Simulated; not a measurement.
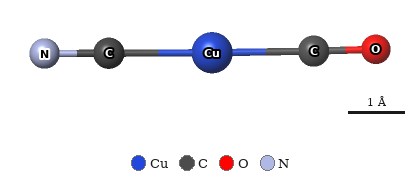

Figure 1. The structure as given in the input (ball-and-stick view, seen on its broad side). Sticks mark near contacts.

Geometry relaxation of C$_{2}$CuNO (charge +1)

The run: geometry relaxation of C$_{2}$CuNO (Cu(CO)(CN)), charge +1, multiplicity 2. Method and program: UKS PBE0-D4/def2-SVP.

The geometry: PBE0-D4/def2-SVP start.

Output
```
Functional definition: PBE0
  name "PBE0"
  cite "Adamo & Barone, J. Chem. Phys. 110, 6158 (1999) doi:10.1063/1.478522"
  cite "Perdew, Burke & Ernzerhof, Phys. Rev. Lett. 77, 3865 (1996) doi:10.1103/PhysRevLett.77.3865"
  parent pbe
  parameter a = 0.25
  parameter kappa = 0.804
  parameter beta = 0.06672455060314922
  exchange = (1 - a)*pbe_x(kappa = kappa, mu = beta*pi^2/3) + a*exact_x
  correlation = pbe_c(beta = beta)
these checks for a lower state are left out or cut short: starts
1005 factors; integrals over basis functions are off by at most 2.8e-4 eV
mean field evaluation 1: about -50205.3452 eV, gradient 6.0e1 eV
mean field evaluation 2: about -49599.5721 eV, gradient 3.7e2 eV
mean field evaluation 4: about -50206.6472 eV, gradient 5.6e1 eV
mean field evaluation 8: about -50217.1193 eV, gradient 3.0e0 eV
mean field evaluation 16: about -50217.2538 eV, gradient 9.6e-3 eV
mean field evaluation 32: about -50217.2540 eV, gradient 2.3e-3 eV
mean field -50217.25399443 eV, -1845.4500458178 hartree, gradient 2.1e-8 eV, S^2 0.753361; 0 other end points of the search recorded, 0 dependent functions left out
the calculation of the forces begins
reference -50217.25402007 eV, -1845.4500467601 hartree; 28, 27 occupied and 59, 60 virtual orbitals, 1005 factors
relax step   1: F+E_penalty+E_count = -50217.32902472 eV  Δ(F+E_penalty+E_count) = +0.000e0 eV  max|allowed force component| = 3.514e0 eV/Å  Δτ_max = 0.0000 Å  (218 SCF iters, accepted)
these checks for a lower state are left out or cut short: starts, cluster_reference, orbital_swaps, neighbouring_geometries, increment
1005 factors; integrals over basis functions are off by at most 3.0e-4 eV
mean field evaluation 64: about -50217.3451 eV, gradient 3.0e-8 eV
mean field -50217.34514201 eV, -1845.4533954296 hartree, gradient 3.0e-8 eV, S^2 0.753187; 0 other end points of the search recorded, 0 dependent functions left out
the calculation of the forces begins
reference -50217.34516908 eV, -1845.4533964245 hartree; 28, 27 occupied and 59, 60 virtual orbitals, 1005 factors
relax step   2: F+E_penalty+E_count = -50217.41973795 eV  Δ(F+E_penalty+E_count) = -9.071e-2 eV  max|allowed force component| = 1.361e0 eV/Å  Δτ_max = 0.0325 Å  (171 SCF iters, accepted)
these checks for a lower state are left out or cut short: starts, cluster_reference, orbital_swaps, neighbouring_geometries, increment
1005 factors; integrals over basis functions are off by at most 3.6e-4 eV
mean field -50217.42022503 eV, -1845.4561546800 hartree, gradient 5.3e-6 eV, S^2 0.752884; 0 other end points of the search recorded, 0 dependent functions left out
the calculation of the forces begins
reference -50217.42025313 eV, -1845.4561557125 hartree; 28, 27 occupied and 59, 60 virtual orbitals, 1005 factors
relax step   3: F+E_penalty+E_count = -50217.49399931 eV  Δ(F+E_penalty+E_count) = -7.426e-2 eV  max|allowed force component| = 2.188e-1 eV/Å  Δτ_max = 0.0568 Å  (87 SCF iters, accepted)
these checks for a lower state are left out or cut short: starts, cluster_reference, orbital_swaps, neighbouring_geometries, increment
1005 factors; integrals over basis functions are off by at most 3.6e-4 eV
mean field evaluation 96: about -50217.4249 eV, gradient 2.9e-7 eV
mean field -50217.42488860 eV, -1845.4563260628 hartree, gradient 3.5e-7 eV, S^2 0.753831; 0 other end points of the search recorded, 0 dependent functions left out
the calculation of the forces begins
reference -50217.42491729 eV, -1845.4563271174 hartree; 28, 27 occupied and 59, 60 virtual orbitals, 1005 factors
relax step   4: F+E_penalty+E_count = -50217.49850017 eV  Δ(F+E_penalty+E_count) = -4.501e-3 eV  max|allowed force component| = 2.493e-1 eV/Å  Δτ_max = 0.0297 Å  (147 SCF iters, accepted)
these checks for a lower state are left out or cut short: starts, cluster_reference, orbital_swaps, neighbouring_geometries, increment
1005 factors; integrals over basis functions are off by at most 3.7e-4 eV
mean field -50217.42614258 eV, -1845.4563721459 hartree, gradient 7.1e-6 eV, S^2 0.754698; 0 other end points of the search recorded, 0 dependent functions left out
the calculation of the forces begins
reference -50217.42617199 eV, -1845.4563732265 hartree; 28, 27 occupied and 59, 60 virtual orbitals, 1005 factors
relax step   5: F+E_penalty+E_count = -50217.49965695 eV  Δ(F+E_penalty+E_count) = -1.157e-3 eV  max|allowed force component| = 5.863e-2 eV/Å  Δτ_max = 0.0226 Å  (84 SCF iters, accepted)
these checks for a lower state are left out or cut short: starts, cluster_reference, orbital_swaps, neighbouring_geometries, increment
1005 factors; integrals over basis functions are off by at most 3.7e-4 eV
mean field -50217.42662704 eV, -1845.4563899493 hartree, gradient 5.1e-7 eV, S^2 0.755095; 0 other end points of the search recorded, 0 dependent functions left out
the calculation of the forces begins
reference -50217.42665668 eV, -1845.4563910387 hartree; 28, 27 occupied and 59, 60 virtual orbitals, 1005 factors
relax step   6: F+E_penalty+E_count = -50217.50014764 eV  Δ(F+E_penalty+E_count) = -4.907e-4 eV  max|allowed force component| = 4.960e-2 eV/Å  Δτ_max = 0.0225 Å  (140 SCF iters, accepted)
these checks for a lower state are left out or cut short: starts, cluster_reference, orbital_swaps, neighbouring_geometries, increment
1005 factors; integrals over basis functions are off by at most 3.7e-4 eV
mean field evaluation 128: about -50217.3299 eV, gradient 1.6e-2 eV
mean field -50217.42688683 eV, -1845.4563994964 hartree, gradient 6.4e-6 eV, S^2 0.755489; 0 other end points of the search recorded, 0 dependent functions left out
the calculation of the forces begins
reference -50217.42691670 eV, -1845.4564005942 hartree; 28, 27 occupied and 59, 60 virtual orbitals, 1005 factors
relax step   7: F+E_penalty+E_count = -50217.50048988 eV  Δ(F+E_penalty+E_count) = -3.422e-4 eV  max|allowed force component| = 4.949e-2 eV/Å  Δτ_max = 0.0158 Å  (83 SCF iters, accepted)
these checks for a lower state are left out or cut short: starts, cluster_reference, orbital_swaps, neighbouring_geometries, increment
1005 factors; integrals over basis functions are off by at most 3.7e-4 eV
mean field -50217.42691289 eV, -1845.4564004542 hartree, gradient 6.2e-6 eV, S^2 0.755494; 0 other end points of the search recorded, 0 dependent functions left out
the calculation of the forces begins
reference -50217.42694282 eV, -1845.4564015540 hartree; 28, 27 occupied and 59, 60 virtual orbitals, 1005 factors
relax step   8: F+E_penalty+E_count = -50217.50050863 eV  Δ(F+E_penalty+E_count) = -1.875e-5 eV  max|allowed force component| = 1.781e-2 eV/Å  Δτ_max = 0.0036 Å  (72 SCF iters, accepted)
```

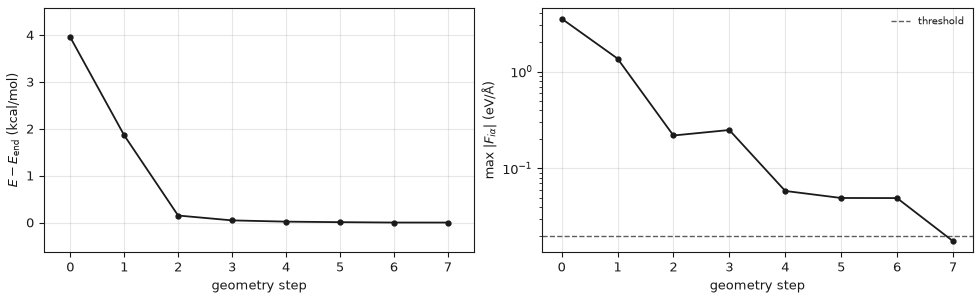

Figure 2. Progress of the relaxation, step by step (the first geometry is step 0 here and step 1 in the log).

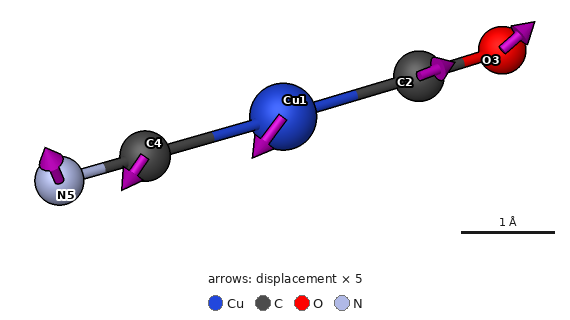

Figure 3. The starting structure with the displacements as pink arrows, magnified 5 times (ball-and-stick view, seen at a tilt). The two geometries are laid on each other by the best rigid fit. The largest move after the best rigid fit is that of Cu1, 0.12 Å. Largest moves by element: Cu 0.12 Å, N 0.11 Å, C 0.10 Å, O 0.10 Å. Distances before and after: Cu1–C2 1.841 → 2.020 Å, Cu1–C4 1.872 → 1.854 Å, C2–O3 1.127 → 1.115 Å. Among the angles that change: Cu1–C4–N5 179.9° → 172.0°, C2–Cu1–C4 179.3° → 176.3°. After 7 geometry steps the energy has fallen by 3.95 kcal/mol. Largest force component: 3.5 eV/Å at the start, 0.018 eV/Å at the end. (Atoms are counted from 1 in the order of the input.)

```
these checks for a lower state are left out or cut short: starts
1005 factors; integrals over basis functions are off by at most 3.7e-4 eV
mean field -50217.42691289 eV, -1845.4564004542 hartree, gradient 6.2e-6 eV, S^2 0.755494; 0 other end points of the search recorded, 0 dependent functions left out
the calculation of the forces begins
reference -50217.42694282 eV, -1845.4564015540 hartree; 28, 27 occupied and 59, 60 virtual orbitals, 1005 factors
Total energy: -50217.50053856 eV, -1845.4591061478 hartree
Atom 0 at    -0.020119     0.097052    -0.057685 Å, force     0.000258    -0.001081     0.004907 eV/Å
Atom 1 at     0.005848     0.010767     1.960530 Å, force    -0.000068     0.000326     0.002085 eV/Å
Atom 2 at     0.021093    -0.041314     3.073775 Å, force     0.000024    -0.000126    -0.001105 eV/Å
Atom 3 at    -0.019794     0.058316    -1.911757 Å, force    -0.000157     0.000347    -0.017812 eV/Å
Atom 4 at     0.012962    -0.124822    -3.064874 Å, force    -0.000056     0.000534     0.011924 eV/Å
Dipole moment:    -0.021593     0.120750     0.762338 e Å
Checks for a lower state left out: starts
```

Trajectory as extended XYZ (Å, eV, eV/Å), 8 frames, from step=1 to step=8
```
5
Properties=species:S:1:pos:R:3:forces:R:3 step=1 energy=-50217.32902
Cu   -0.0015    0.0141    0.0201   -0.0074  -0.0163  -1.9932
C     0.0045    0.0180    1.8608    0.0264  -0.0489   3.5137
O     0.0100    0.0063    2.9875   -0.0116   0.0349  -1.5858
C    -0.0059   -0.0113   -1.8522   -0.0291   0.0890   0.1140
N    -0.0071   -0.0271   -3.0163    0.0217  -0.0587  -0.0488
5
Properties=species:S:1:pos:R:3:forces:R:3 step=2 energy=-50217.41974
Cu   -0.0024    0.0188    0.0015   -0.0059  -0.0148  -1.3613
C     0.0052    0.0170    1.8933    0.0122  -0.0285   1.1061
O     0.0103    0.0041    3.0070   -0.0015   0.0132   0.1351
C    -0.0073   -0.0071   -1.8687   -0.0208   0.0844   0.1050
N    -0.0058   -0.0329   -3.0331    0.0159  -0.0542   0.0150
5
Properties=species:S:1:pos:R:3:forces:R:3 step=3 energy=-50217.49400
Cu   -0.0045    0.0291   -0.0471   -0.0007  -0.0167  -0.2188
C     0.0062    0.0149    1.9492    0.0029  -0.0133   0.2170
O     0.0112   -0.0007    3.0636    0.0005   0.0070  -0.0065
C    -0.0097    0.0020   -1.9010   -0.0113   0.0598  -0.0265
N    -0.0032   -0.0452   -3.0647    0.0086  -0.0367   0.0348
5
Properties=species:S:1:pos:R:3:forces:R:3 step=4 energy=-50217.49850
Cu   -0.0071    0.0358   -0.0584   -0.0054   0.0249   0.0042
C     0.0073    0.0079    1.9614    0.0006  -0.0130  -0.0198
O     0.0126   -0.0036    3.0755    0.0023  -0.0024   0.0447
C    -0.0147    0.0300   -1.9096   -0.0037   0.0254   0.2202
N     0.0019   -0.0701   -3.0689    0.0062  -0.0349  -0.2493
5
Properties=species:S:1:pos:R:3:forces:R:3 step=5 energy=-50217.49966
Cu   -0.0118    0.0571   -0.0612   -0.0025   0.0151   0.0586
C     0.0072    0.0060    1.9670   -0.0016   0.0001  -0.0511
O     0.0154   -0.0151    3.0813    0.0024  -0.0074   0.0027
C    -0.0171    0.0438   -1.9141    0.0002  -0.0011  -0.0337
N     0.0062   -0.0918   -3.0730    0.0015  -0.0067   0.0235
5
Properties=species:S:1:pos:R:3:forces:R:3 step=6 energy=-50217.50015
Cu   -0.0164    0.0792   -0.0606    0.0012  -0.0041   0.0496
C     0.0066    0.0075    1.9660   -0.0024   0.0093  -0.0428
O     0.0183   -0.0282    3.0799    0.0017  -0.0071  -0.0048
C    -0.0181    0.0498   -1.9143   -0.0011   0.0047  -0.0489
N     0.0095   -0.1082   -3.0710    0.0008  -0.0028   0.0469
5
Properties=species:S:1:pos:R:3:forces:R:3 step=7 energy=-50217.50049
Cu   -0.0194    0.0935   -0.0575   -0.0006   0.0032   0.0051
C     0.0059    0.0104    1.9602    0.0004  -0.0015   0.0030
O     0.0207   -0.0392    3.0735    0.0000  -0.0004   0.0034
C    -0.0197    0.0578   -1.9112    0.0009  -0.0057  -0.0495
N     0.0125   -0.1226   -3.0650   -0.0007   0.0044   0.0380
5
Properties=species:S:1:pos:R:3:forces:R:3 step=8 energy=-50217.50051
Cu   -0.0201    0.0971   -0.0577    0.0003  -0.0011   0.0049
C     0.0058    0.0108    1.9605   -0.0001   0.0003   0.0021
O     0.0211   -0.0413    3.0738    0.0000  -0.0001  -0.0011
C    -0.0198    0.0583   -1.9118   -0.0002   0.0003  -0.0178
N     0.0130   -0.1248   -3.0649   -0.0001   0.0005   0.0119
```

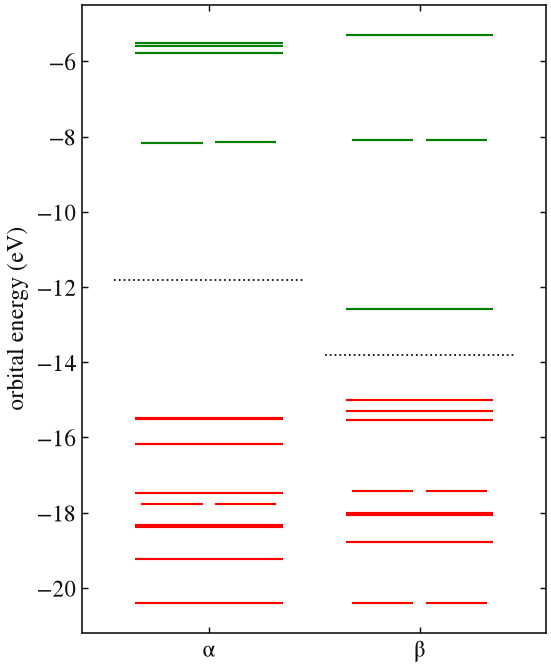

Figure 4. Orbital energies near the frontier for α and β spins; the dotted line parts filled from empty levels, and levels within 0.02 eV of each other stand side by side. α: highest filled −15.48 eV, lowest empty −8.16 eV, 7.32 eV apart; β: highest filled −15.01 eV, lowest empty −12.60 eV, 2.41 eV apart.

The run was set up as follows.

The input
```yaml
crystal:
  periodic: [false, false, false]
  atoms:
    - {symbol: Cu, position_ang: [-0.001457, 0.014078, 0.020057]}
    - {symbol: C, position_ang: [0.004533, 0.018039, 1.860837]}
    - {symbol: O, position_ang: [0.009970, 0.006347, 2.987546]}
    - {symbol: C, position_ang: [-0.005939, -0.011335, -1.852158]}
    - {symbol: N, position_ang: [-0.007117, -0.027129, -3.016293]}
basis:
  gaussian: {orbitals: def2-SVP}
total_charge: 1
magnetization: {spin_polarized: true, initial_magnetization: 1}
hamiltonian: {xc: pbe0, dispersion: d4}
scf: {omitted_lower_state_checks: [starts]}
output: {orbitals: {seedname: orbitals}}
relax: {f_tol: 0.02, max_steps: 100}
```

Launched with:
```bash
dft run in.yaml --threads 4 --pin off --events-out ev --progress --plain --max-ram 3916MiB
```

Results in brief

```tsv
quantity	value
outcome	converged
total energy	−50217.5005 eV
mean-field energy	−50217.4269 eV
dispersion energy	−0.0736 eV
⟨S²⟩	0.755
SCF solution under orbital rotations	stable
HOMO (either spin)	−15.01 eV
LUMO (either spin)	−12.60 eV
largest force (length of the vector) at the end	0.018 eV/Å
hardware	4 threads of AMD EPYC, 23 GiB of memory available, shared host
wall time	30 s (CPU time 1.8 min)
peak memory	0.33 GiB
```
